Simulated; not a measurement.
# AlH₅OSSi: one molecule under many settings

How do the results and run time of AlH₅OSSi respond when the settings are drawn wide?

Computed with an electronic-structure code, Gaussian basis. Level: the settings change from run to run.

## 1. The geometry

The structure was relaxed beforehand with PBE0-D4 in a triple-zeta def2 set.

SMILES `O[SiH]([AlH2])S`, 9 atoms, charge 0, spin multiplicity 1.

Atoms are counted from 1 here; the program's logs count them from 0.

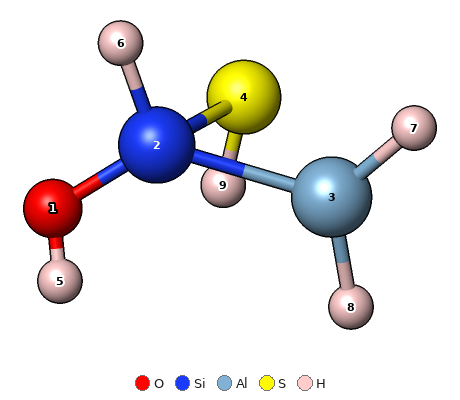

The geometry (oxygen red, silicon blue, aluminium light blue, sulfur yellow, hydrogen pink); atoms are numbered from 1 in the order of the file.

## 2. r2SCAN50/ANO-RCC-VTZP

This run has high accuracy.

The input, in.yaml:

```yaml
crystal:
  periodic: [false, false, false]
  atoms:
    - {symbol: O, position_ang: [-1.475602, -1.269447, 1.021908]}
    - {symbol: Si, position_ang: [-1.055787, -0.073100, -0.030778]}
    - {symbol: Al, position_ang: [0.910027, 1.301552, -0.062358]}
    - {symbol: S, position_ang: [0.680639, -0.789901, -1.400305]}
    - {symbol: H, position_ang: [-1.019793, -1.266097, 1.865671]}
    - {symbol: H, position_ang: [-2.149394, -0.036333, -1.034929]}
    - {symbol: H, position_ang: [0.913014, 2.556392, -1.026802]}
    - {symbol: H, position_ang: [1.991033, 0.986653, 1.056951]}
    - {symbol: H, position_ang: [1.294261, -1.456218, -0.406558]}
basis:
  gaussian: {orbitals: ANO-RCC-VTZP}
hamiltonian: {xc: {name: r2SCAN50}}
accuracy: high
output: {forces: true}
```

Launch:

```bash
$ dft run in.yaml --threads 2 --pin off --events-out ev --progress --plain --max-ram 4352MiB
```

The program printed:

```text
Functional definition: r2SCAN50
  name "r2SCAN50"
  cite "Bursch, Neugebauer, Ehlert & Grimme, J. Chem. Phys. 156, 134105 (2022) doi:10.1063/5.0086040"
  cite "Furness, Kaplan, Ning, Perdew & Sun, J. Phys. Chem. Lett. 11, 8208 (2020) doi:10.1021/acs.jpclett.0c02405"
  cite "Furness, Kaplan, Ning, Perdew & Sun, J. Phys. Chem. Lett. 11, 9248 (2020) doi:10.1021/acs.jpclett.0c03077"
  parent r2scan
  parameter a = 0.5
  parameter k0 = 0.174
  parameter k1 = 0.065
  parameter a1 = 4.9479
  exchange = (1 - a)*r2scan_x(k0 = k0, k1 = k1, a1 = a1) + a*exact_x
  correlation = r2scan_c
3819 factors; integrals over basis functions are off by at most 3.5e-9 eV
mean field evaluation 1: about -27493.4588 eV, gradient 4.5e1 eV
mean field evaluation 2: about -27491.8658 eV, gradient 5.5e1 eV
mean field evaluation 4: about -27496.8782 eV, gradient 1.4e0 eV
mean field evaluation 8: about -27497.2181 eV, gradient 2.5e-1 eV
mean field evaluation 16: about -27497.2183 eV, gradient 4.5e-5 eV
mean field -27497.21828997 eV, -1010.5041338726 hartree, gradient 5.2e-8 eV, S^2 0.000000; 0 other end points of the search recorded, 0 dependent functions left out
the calculation of the forces begins
reference -27497.21829102 eV, -1010.5041339111 hartree; 28, 28 occupied and 174, 174 virtual orbitals, 3819 factors
Total energy: -27497.21829102 eV, -1010.5041339111 hartree
Relativity: scalar
Atom 0 at    -1.475602    -1.269447     1.021908 Å, force     0.484090     0.330763     0.333477 eV/Å
Atom 1 at    -1.055787    -0.073100    -0.030778 Å, force    -0.148477    -0.281260     0.001776 eV/Å
Atom 2 at     0.910027     1.301552    -0.062358 Å, force     0.050593     0.001010    -0.019905 eV/Å
Atom 3 at     0.680639    -0.789901    -1.400305 Å, force     0.041971    -0.061170     0.365571 eV/Å
Atom 4 at    -1.019793    -1.266097     1.865671 Å, force    -0.344470    -0.022212    -0.610690 eV/Å
Atom 5 at    -2.149394    -0.036333    -1.034929 Å, force     0.177974     0.000529     0.175210 eV/Å
Atom 6 at     0.913014     2.556392    -1.026802 Å, force    -0.000215    -0.151955     0.119244 eV/Å
Atom 7 at     1.991033     0.986653     1.056951 Å, force    -0.131449     0.040641    -0.136615 eV/Å
Atom 8 at     1.294261    -1.456218    -0.406558 Å, force    -0.130018     0.143653    -0.228068 eV/Å
Dipole moment:    -0.000421    -0.135697     0.300647 e Å
```

Run time: 5 min. Hardware: 2 threads of Arm Neoverse V2, shared host; peak memory 1.5 GiB.

Largest force 0.701 eV/Å, dipole 1.58 D.

## 3. revPBE/6-31G*

Options: D3(BJ) dispersion, high accuracy.

in.yaml: that of step 2 with these lines changed.

```diff
@@ -13,4 +13,4 @@
 basis:
-  gaussian: {orbitals: ANO-RCC-VTZP}
-hamiltonian: {xc: {name: r2SCAN50}}
+  gaussian: {orbitals: "6-31G*"}
+hamiltonian: {xc: {name: revPBE}, dispersion: d3bj}
 accuracy: high
```

Same command.

The program printed:

```text
Functional definition: revPBE
  name "revPBE"
  cite "Zhang & Yang, Phys. Rev. Lett. 80, 890 (1998) doi:10.1103/PhysRevLett.80.890"
  cite "Perdew, Burke & Ernzerhof, Phys. Rev. Lett. 77, 3865 (1996) doi:10.1103/PhysRevLett.77.3865"
  parameter kappa = 1.245
  parameter beta = 0.06672455060314922
  exchange = pbe_x(kappa = kappa, mu = beta*pi^2/3)
  correlation = pbe_c(beta = beta)
1783 factors; integrals over basis functions are off by at most 3.8e-9 eV
mean field evaluation 1: about -27427.0621 eV, gradient 5.3e1 eV
mean field evaluation 2: about -27394.1891 eV, gradient 1.3e2 eV
mean field evaluation 4: about -27432.1169 eV, gradient 8.7e0 eV
mean field evaluation 8: about -27432.3480 eV, gradient 8.1e-1 eV
mean field evaluation 16: about -27432.3502 eV, gradient 1.1e-4 eV
mean field -27432.35020837 eV, -1008.1202758429 hartree, gradient 3.2e-8 eV, S^2 0.000000; 0 other end points of the search recorded, 0 dependent functions left out
the calculation of the forces begins
reference -27432.35021376 eV, -1008.1202760409 hartree; 28, 28 occupied and 54, 54 virtual orbitals, 1783 factors
Total energy: -27432.87057254 eV, -1008.1393988732 hartree
Atom 0 at    -1.475602    -1.269447     1.021908 Å, force    -0.784832    -0.903129    -0.010169 eV/Å
Atom 1 at    -1.055787    -0.073100    -0.030778 Å, force     0.174696     0.879538    -0.308855 eV/Å
Atom 2 at     0.910027     1.301552    -0.062358 Å, force    -0.039833     0.120563     0.042239 eV/Å
Atom 3 at     0.680639    -0.789901    -1.400305 Å, force     0.057676     0.000044    -0.529371 eV/Å
Atom 4 at    -1.019793    -1.266097     1.865671 Å, force     0.424304     0.070124     0.714242 eV/Å
Atom 5 at    -2.149394    -0.036333    -1.034929 Å, force    -0.190286    -0.018395    -0.177361 eV/Å
Atom 6 at     0.913014     2.556392    -1.026802 Å, force    -0.013253     0.187436    -0.150769 eV/Å
Atom 7 at     1.991033     0.986653     1.056951 Å, force     0.155528    -0.081796     0.165031 eV/Å
Atom 8 at     1.294261    -1.456218    -0.406558 Å, force     0.216000    -0.254384     0.255012 eV/Å
Dipole moment:    -0.015466    -0.192591     0.391205 e Å
```

Run time: 4.7 s. Hardware: 2 threads of Arm Neoverse V2, shared host.

Largest force 1.197 eV/Å, dipole 2.10 D.

## 4. B97/cc-pVTZ-DK

Set apart from the defaults: atoms shaken by 0.03 Å, density fitting with def2-universal-jkfit, high accuracy.

The input, in.yaml:

```yaml
crystal:
  periodic: [false, false, false]
  atoms:
    - {symbol: O, position_ang: [-1.444032, -1.266817, 1.092367]}
    - {symbol: Si, position_ang: [-1.063042, -0.100230, -0.040789]}
    - {symbol: Al, position_ang: [0.916435, 1.323420, -0.084530]}
    - {symbol: S, position_ang: [0.677337, -0.740640, -1.400280]}
    - {symbol: H, position_ang: [-1.005031, -1.242029, 1.815926]}
    - {symbol: H, position_ang: [-2.133798, -0.038633, -1.014195]}
    - {symbol: H, position_ang: [0.954084, 2.506614, -1.050231]}
    - {symbol: H, position_ang: [2.039296, 1.001681, 1.051910]}
    - {symbol: H, position_ang: [1.299959, -1.402215, -0.376690]}
basis:
  gaussian: {orbitals: cc-pVTZ-DK, fitting: {mean_field: def2-universal-jkfit}}
hamiltonian: {xc: {name: B97}}
accuracy: high
output: {forces: true}
```

Launched as before.

The program printed:

```text
Functional definition: B97
  name "B97"
  cite "Becke, J. Chem. Phys. 107, 8554 (1997) doi:10.1063/1.475007"
  parameter cx = 0.1943
  parameter cx0 = 0.8094
  parameter cx1 = 0.5073
  parameter cx2 = 0.7481
  parameter css0 = 0.1737
  parameter css1 = 2.3487
  parameter css2 = -2.4868
  parameter cos0 = 0.9454
  parameter cos1 = 0.7471
  parameter cos2 = -4.5961
  exchange = spin_sum(e_x_unif_s*poly(b97_u_x, cx0, cx1, cx2)) + cx*exact_x
  correlation = spin_sum(e_c_pw_same_spin*poly(b97_u_same, css0, css1, css2))
      + integral(e_c_pw_opposite_spin*poly(b97_u_opposite, cos0, cos1, cos2))
551 factors; integrals over basis functions are off by at most 1.2e0 eV
mean field evaluation 1: about -27491.5869 eV, gradient 5.7e1 eV
mean field evaluation 2: about -27477.4315 eV, gradient 1.0e2 eV
mean field evaluation 4: about -27496.7494 eV, gradient 4.5e0 eV
mean field evaluation 8: about -27496.8094 eV, gradient 9.7e-2 eV
mean field evaluation 16: about -27496.8094 eV, gradient 2.4e-6 eV
mean field -27496.80937963 eV, -1010.4891066946 hartree, gradient 1.6e-8 eV, S^2 0.000000; 0 other end points of the search recorded, 0 dependent functions left out
the calculation of the forces begins
reference -27496.80938217 eV, -1010.4891067880 hartree; 28, 28 occupied and 174, 174 virtual orbitals, 551 factors
Total energy: -27496.80938217 eV, -1010.4891067880 hartree
Relativity: scalar
Atom 0 at    -1.444032    -1.266817     1.092367 Å, force    -4.592280    -0.167004    -8.020079 eV/Å
Atom 1 at    -1.063042    -0.100230    -0.040789 Å, force     0.481178     0.473112     1.007837 eV/Å
Atom 2 at     0.916435     1.323420    -0.084530 Å, force     0.181675    -0.569453     0.974716 eV/Å
Atom 3 at     0.677337    -0.740640    -1.400280 Å, force     0.455735    -0.784851     0.001517 eV/Å
Atom 4 at    -1.005031    -1.242029     1.815926 Å, force     4.583846     0.249713     7.659852 eV/Å
Atom 5 at    -2.133798    -0.038633    -1.014195 Å, force    -0.590670    -0.158054    -0.412992 eV/Å
Atom 6 at     0.954084     2.506614    -1.050231 Å, force    -0.016599     0.688425    -0.493552 eV/Å
Atom 7 at     2.039296     1.001681     1.051910 Å, force    -0.339497     0.098527    -0.308964 eV/Å
Atom 8 at     1.299959    -1.402215    -0.376690 Å, force    -0.163387     0.169584    -0.408334 eV/Å
Dipole moment:    -0.021010    -0.165560     0.198404 e Å
```

Run time: 26 s. Hardware: 2 threads of Arm Neoverse V2, shared host; peak memory 0.57 GiB.

Largest force 9.243 eV/Å, dipole 1.25 D.

## 5. rPW86-PBE/ANO-RCC-VTZP

The input, in.yaml:

```yaml
crystal:
  periodic: [false, false, false]
  atoms:
    - {symbol: O, position_ang: [-1.475602, -1.269447, 1.021908]}
    - {symbol: Si, position_ang: [-1.055787, -0.073100, -0.030778]}
    - {symbol: Al, position_ang: [0.910027, 1.301552, -0.062358]}
    - {symbol: S, position_ang: [0.680639, -0.789901, -1.400305]}
    - {symbol: H, position_ang: [-1.019793, -1.266097, 1.865671]}
    - {symbol: H, position_ang: [-2.149394, -0.036333, -1.034929]}
    - {symbol: H, position_ang: [0.913014, 2.556392, -1.026802]}
    - {symbol: H, position_ang: [1.991033, 0.986653, 1.056951]}
    - {symbol: H, position_ang: [1.294261, -1.456218, -0.406558]}
basis:
  gaussian: {orbitals: ANO-RCC-VTZP}
hamiltonian: {xc: {name: rPW86-PBE}}
output: {forces: true}
```

Same command.

The program printed:

```text
Functional definition: rPW86-PBE
  name "rPW86-PBE"
  cite "Murray, Lee & Langreth, J. Chem. Theory Comput. 5, 2754 (2009) doi:10.1021/ct900365q"
  cite "Perdew, Burke & Ernzerhof, Phys. Rev. Lett. 77, 3865 (1996) doi:10.1103/PhysRevLett.77.3865"
  parent pbe
  exchange = rpw86_x
  correlation = pbe_c
1547 factors; their error is unknown
mean field evaluation 1: about -27523.4824 eV, gradient 6.8e1 eV
mean field evaluation 2: about -27465.6330 eV, gradient 1.7e2 eV
mean field evaluation 4: about -27531.1047 eV, gradient 1.4e1 eV
mean field evaluation 8: about -27531.7063 eV, gradient 1.0e-1 eV
mean field evaluation 16: about -27531.6475 eV, gradient 3.0e-4 eV
mean field -27531.64754958 eV, -1011.7693858261 hartree, gradient 9.9e-6 eV, S^2 0.000000; 0 other end points of the search recorded, 0 dependent functions left out
the calculation of the forces begins
reference -27531.64770789 eV, -1011.7693916438 hartree; 28, 28 occupied and 174, 174 virtual orbitals, 1547 factors
Total energy: -27531.64770789 eV, -1011.7693916438 hartree
Relativity: scalar
Atom 0 at    -1.475602    -1.269447     1.021908 Å, force    -0.463283    -0.685151     0.242219 eV/Å
Atom 1 at    -1.055787    -0.073100    -0.030778 Å, force    -0.010234     0.804474    -0.300774 eV/Å
Atom 2 at     0.910027     1.301552    -0.062358 Å, force     0.099122     0.194709     0.093272 eV/Å
Atom 3 at     0.680639    -0.789901    -1.400305 Å, force     0.156074    -0.156181    -0.495502 eV/Å
Atom 4 at    -1.019793    -1.266097     1.865671 Å, force     0.178966    -0.029517     0.379375 eV/Å
Atom 5 at    -2.149394    -0.036333    -1.034929 Å, force    -0.090906    -0.037200    -0.072996 eV/Å
Atom 6 at     0.913014     2.556392    -1.026802 Å, force     0.008913     0.012611    -0.002748 eV/Å
Atom 7 at     1.991033     0.986653     1.056951 Å, force     0.006075     0.017765     0.002680 eV/Å
Atom 8 at     1.294261    -1.456218    -0.406558 Å, force     0.115273    -0.121510     0.154474 eV/Å
Dipole moment:    -0.000204    -0.154581     0.273199 e Å
```

It took 18 s on 2 threads of Arm Neoverse V2, shared host.

Largest force 0.862 eV/Å, dipole 1.51 D.

## 6. B97M-V/6-31++G**

This run has the search for lower states set to off.

in.yaml: that of step 5 with these lines changed.

```diff
@@ -13,4 +13,5 @@
 basis:
-  gaussian: {orbitals: ANO-RCC-VTZP}
-hamiltonian: {xc: {name: rPW86-PBE}}
+  gaussian: {orbitals: "6-31++G**"}
+hamiltonian: {xc: {name: B97M-V}}
+scf: {lower_state_search: off}
 output: {forces: true}
```

The command is unchanged.

The program printed:

```text
Functional definition: B97M-V
  name "B97M-V"
  cite "Mardirossian & Head-Gordon, J. Chem. Phys. 142, 074111 (2015) doi:10.1063/1.4907719"
  cite "Becke, J. Chem. Phys. 107, 8554 (1997) doi:10.1063/1.475007"
  cite "Vydrov & Van Voorhis, J. Chem. Phys. 133, 244103 (2010) doi:10.1063/1.3521275"
  # Of w^i u^j: cxij and so on, Table III.
  parameter cx00 = 1.000
  parameter cx01 = 1.308
  parameter cx02 = 1.901
  parameter cx10 = 0.416
  parameter cx11 = 3.070
  parameter css00 = 1.000
  parameter css02 = -1.855
  parameter css10 = -5.668
  parameter css32 = -20.497
  parameter css42 = -20.364
  parameter cos00 = 1.000
  parameter cos01 = 1.573
  parameter cos03 = -6.298
  parameter cos10 = 2.535
  parameter cos32 = -6.427
  parameter b = 6.0
  parameter c = 0.01
  gx(w, u) = cx00 + cx01*u + cx02*u^2 + (cx10 + cx11*u)*w
  gss(w, u) = css00 + css02*u^2 + css10*w + (css32*w^3 + css42*w^4)*u^2
  gos(w, u) = cos00 + cos01*u + cos03*u^3 + cos10*w + cos32*w^3*u^2
  exchange = spin_sum(e_x_unif_s*gx(b97_w, b97_u_x))
  correlation = spin_sum(e_c_pw_mod_same_spin*gss(b97_w, b97_u_same))
      + integral(e_c_pw_mod_opposite_spin*gos(b97_w_opposite, b97_u_opposite)) + vv10(b, c)
these checks for a lower state are left out or cut short: stability, starts, cluster_reference, orbital_swaps, neighbouring_geometries, increment
1173 factors; their error is unknown
mean field evaluation 1: about -27426.1822 eV, gradient 5.5e1 eV
mean field evaluation 2: about -27400.7886 eV, gradient 1.2e2 eV
mean field evaluation 4: about -27431.9060 eV, gradient 6.8e0 eV
mean field evaluation 8: about -27432.0665 eV, gradient 1.2e-1 eV
mean field evaluation 16: about -27431.9948 eV, gradient 1.1e-4 eV
mean field -27431.99478481 eV, -1008.1072142679 hartree, gradient 3.1e-6 eV, S^2 0.000000; 0 other end points of the search recorded, 0 dependent functions left out
the calculation of the forces begins
reference -27431.99491665 eV, -1008.1072191128 hartree; 28, 28 occupied and 90, 90 virtual orbitals, 1173 factors
Total energy: -27431.99491665 eV, -1008.1072191128 hartree
Atom 0 at    -1.475602    -1.269447     1.021908 Å, force    -0.068566    -0.354695     0.308722 eV/Å
Atom 1 at    -1.055787    -0.073100    -0.030778 Å, force     0.072734     0.465687    -0.259164 eV/Å
Atom 2 at     0.910027     1.301552    -0.062358 Å, force    -0.001464     0.045550    -0.049047 eV/Å
Atom 3 at     0.680639    -0.789901    -1.400305 Å, force     0.081173    -0.045588     0.054168 eV/Å
Atom 4 at    -1.019793    -1.266097     1.865671 Å, force    -0.028501    -0.018446    -0.003349 eV/Å
Atom 5 at    -2.149394    -0.036333    -1.034929 Å, force    -0.010070    -0.011329    -0.009180 eV/Å
Atom 6 at     0.913014     2.556392    -1.026802 Å, force    -0.005208    -0.051415     0.055167 eV/Å
Atom 7 at     1.991033     0.986653     1.056951 Å, force    -0.042448    -0.009054    -0.038715 eV/Å
Atom 8 at     1.294261    -1.456218    -0.406558 Å, force     0.002349    -0.020710    -0.058601 eV/Å
Dipole moment:     0.013099    -0.150448     0.364903 e Å
Checks for a lower state left out: stability, starts, cluster_reference, orbital_swaps, neighbouring_geometries, increment
```

Run time: 6.5 s. Hardware: 2 threads of Arm Neoverse V2, shared host.

Largest force 0.538 eV/Å, dipole 1.90 D.

## 7. revPBE/ANO-RCC-VTZP

Options: coordinates scaled by 0.96.

The input, in.yaml:

```yaml
crystal:
  periodic: [false, false, false]
  atoms:
    - {symbol: O, position_ang: [-1.416578, -1.218669, 0.981032]}
    - {symbol: Si, position_ang: [-1.013556, -0.070176, -0.029547]}
    - {symbol: Al, position_ang: [0.873626, 1.249489, -0.059864]}
    - {symbol: S, position_ang: [0.653414, -0.758305, -1.344293]}
    - {symbol: H, position_ang: [-0.979001, -1.215453, 1.791045]}
    - {symbol: H, position_ang: [-2.063418, -0.034879, -0.993532]}
    - {symbol: H, position_ang: [0.876494, 2.454136, -0.985730]}
    - {symbol: H, position_ang: [1.911392, 0.947187, 1.014673]}
    - {symbol: H, position_ang: [1.242491, -1.397969, -0.390296]}
basis:
  gaussian: {orbitals: ANO-RCC-VTZP}
hamiltonian: {xc: {name: revPBE}}
output: {forces: true}
```

Launched as before.

The program printed:

```text
Functional definition: revPBE
  name "revPBE"
  cite "Zhang & Yang, Phys. Rev. Lett. 80, 890 (1998) doi:10.1103/PhysRevLett.80.890"
  cite "Perdew, Burke & Ernzerhof, Phys. Rev. Lett. 77, 3865 (1996) doi:10.1103/PhysRevLett.77.3865"
  parameter kappa = 1.245
  parameter beta = 0.06672455060314922
  exchange = pbe_x(kappa = kappa, mu = beta*pi^2/3)
  correlation = pbe_c(beta = beta)
1547 factors; their error is unknown
mean field evaluation 1: about -27488.2826 eV, gradient 6.5e1 eV
mean field evaluation 2: about -27450.1777 eV, gradient 1.5e2 eV
mean field evaluation 4: about -27495.5239 eV, gradient 1.0e1 eV
mean field evaluation 8: about -27495.8474 eV, gradient 6.0e-2 eV
mean field evaluation 16: about -27495.7869 eV, gradient 1.2e-4 eV
mean field -27495.78693759 eV, -1010.4515326426 hartree, gradient 3.3e-5 eV, S^2 0.000000; 0 other end points of the search recorded, 0 dependent functions left out
the calculation of the forces begins
reference -27495.78702734 eV, -1010.4515359407 hartree; 28, 28 occupied and 174, 174 virtual orbitals, 1547 factors
Total energy: -27495.78702734 eV, -1010.4515359407 hartree
Relativity: scalar
Atom 0 at    -1.416578    -1.218669     0.981032 Å, force    -2.069394    -2.426857    -0.012371 eV/Å
Atom 1 at    -1.013556    -0.070176    -0.029547 Å, force     0.086666     2.144456    -0.737737 eV/Å
Atom 2 at     0.873626     1.249489    -0.059864 Å, force     0.174066     0.598000     0.258339 eV/Å
Atom 3 at     0.653414    -0.758305    -1.344293 Å, force    -0.038212    -0.005213    -2.435018 eV/Å
Atom 4 at    -0.979001    -1.215453     1.791045 Å, force     1.178095    -0.153539     2.480800 eV/Å
Atom 5 at    -2.063418    -0.034879    -0.993532 Å, force    -1.046352     0.094694    -0.987429 eV/Å
Atom 6 at     0.876494     2.454136    -0.985730 Å, force     0.034750     0.915490    -0.698423 eV/Å
Atom 7 at     1.911392     0.947187     1.014673 Å, force     0.787017    -0.212195     0.789662 eV/Å
Atom 8 at     1.242491    -1.397969    -0.390296 Å, force     0.893364    -0.954834     1.342177 eV/Å
Dipole moment:    -0.008987    -0.242949     0.266095 e Å
```

Run time: 7.5 s. Hardware: 2 threads of Arm Neoverse V2, shared host.

Largest force 3.189 eV/Å, dipole 1.73 D.

## 8. BLYP/6-31G*

This run has D3(BJ) with three-body dispersion, the search for lower states set to full.

The input, in.yaml:

```yaml
crystal:
  periodic: [false, false, false]
  atoms:
    - {symbol: O, position_ang: [-1.475602, -1.269447, 1.021908]}
    - {symbol: Si, position_ang: [-1.055787, -0.073100, -0.030778]}
    - {symbol: Al, position_ang: [0.910027, 1.301552, -0.062358]}
    - {symbol: S, position_ang: [0.680639, -0.789901, -1.400305]}
    - {symbol: H, position_ang: [-1.019793, -1.266097, 1.865671]}
    - {symbol: H, position_ang: [-2.149394, -0.036333, -1.034929]}
    - {symbol: H, position_ang: [0.913014, 2.556392, -1.026802]}
    - {symbol: H, position_ang: [1.991033, 0.986653, 1.056951]}
    - {symbol: H, position_ang: [1.294261, -1.456218, -0.406558]}
basis:
  gaussian: {orbitals: "6-31G*"}
hamiltonian: {xc: {name: BLYP}, dispersion: d3bjatm}
scf: {lower_state_search: full}
```

Same command.

The program printed:

```text
Functional definition: BLYP
  name "BLYP"
  cite "Becke, Phys. Rev. A 38, 3098 (1988) doi:10.1103/PhysRevA.38.3098"
  cite "Lee, Yang & Parr, Phys. Rev. B 37, 785 (1988) doi:10.1103/PhysRevB.37.785"
  parameter beta = 0.0042
  parameter a = 0.04918
  parameter b = 0.132
  parameter c = 0.2533
  parameter d = 0.349
  exchange = b88_x(beta = beta)
  correlation = lyp_c(a = a, b = b, c = c, d = d)
983 factors; their error is unknown
mean field evaluation 1: about -27431.0438 eV, gradient 5.7e1 eV
mean field evaluation 2: about -27389.9113 eV, gradient 1.5e2 eV
mean field evaluation 4: about -27436.9367 eV, gradient 1.1e1 eV
mean field evaluation 8: about -27437.3058 eV, gradient 2.0e-1 eV
mean field evaluation 16: about -27437.2455 eV, gradient 1.1e-4 eV
mean field -27437.24546597 eV, -1008.3001732415 hartree, gradient 2.3e-5 eV, S^2 0.000000; 0 other end points of the search recorded, 0 dependent functions left out
reference -27437.24584466 eV, -1008.3001871580 hartree; 28, 28 occupied and 54, 54 virtual orbitals, 983 factors
Total energy: -27437.75728692 eV, -1008.3189823145 hartree
```

Wall time 1.2 s (2 threads of Arm Neoverse V2, shared host).

(Part 1 of 2 ends here.)
